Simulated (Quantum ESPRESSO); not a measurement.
# HfO₂: infrared and Raman lines

HfO₂, cubic, space group Fm3̄m (No. 225), a = 4.962 Å. Zone-centre modes computed with LDA in Quantum ESPRESSO (a plane-wave cutoff of 1143 eV and 8 × 8 × 8 k-points), at the computed lattice constants. Each line is drawn with a width of 10 cm⁻¹, chosen for the plot; the lines are those of transverse modes, and the longitudinal ones of polar modes lie higher.

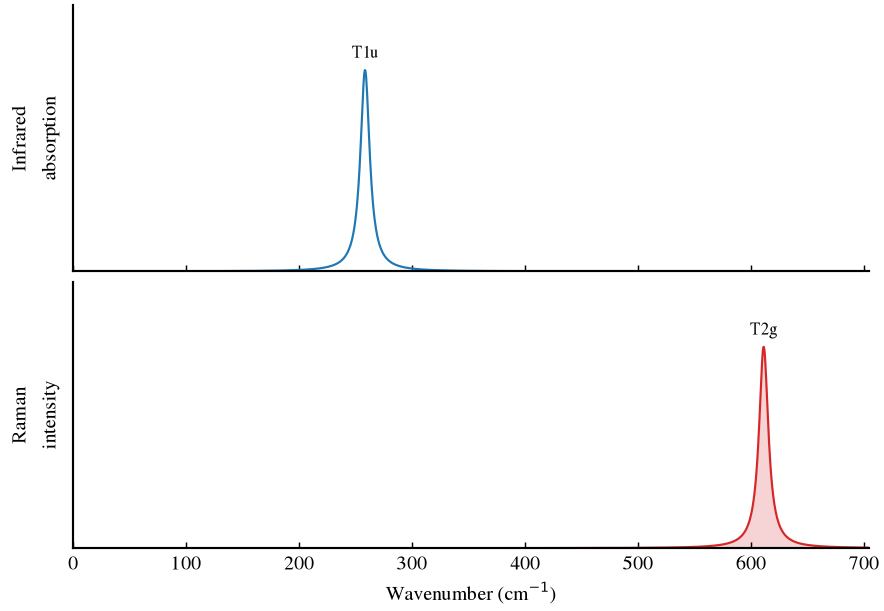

The primitive cell has three atoms, so there are 6 optical modes at the zone centre; they fall on two frequencies. Only the T1u mode at 258.8 cm⁻¹ shows in the infrared spectrum. Only the T2g mode at 611.6 cm⁻¹ shows in the Raman spectrum. The crystal has a centre of inversion, so no mode shows in both spectra.

| frequency (cm⁻¹) | modes | symmetry | infrared (strongest = 100) | Raman (strongest = 100) |
| --- | --- | --- | --- | --- |
| 258.8 | 3 | T1u | 100 | 0 |
| 611.6 | 3 | T2g | 0 | 100 |

Pure HfO₂ takes this form only at high temperature.

Wall times in the study that this comes from, which may hold more runs than are used here (LDA, HfO2, 3 atoms, k-mesh 8×8×8, cutoff 84 Ry), on shared hosts:

| program | run | hardware | wall time |
| --- | --- | --- | --- |
| Quantum ESPRESSO's pw.x | SCF | 2 MPI ranks of Intel Xeon Platinum 8559C (Emerald Rapids) | 17 s |
| Quantum ESPRESSO's ph.x | phonons by linear response | 2 MPI ranks of Intel Xeon Platinum 8559C (Emerald Rapids) | 9.5 min |
| Quantum ESPRESSO's dynmat.x | zone-centre modes, IR and Raman | 1 thread of Intel Xeon Platinum 8559C (Emerald Rapids) | 0.65 s |

Each time is that of one step. Some steps read the files of earlier runs, which need not all be listed here.

[This study's Quantum ESPRESSO runs used a patched development version (8.0dev).]
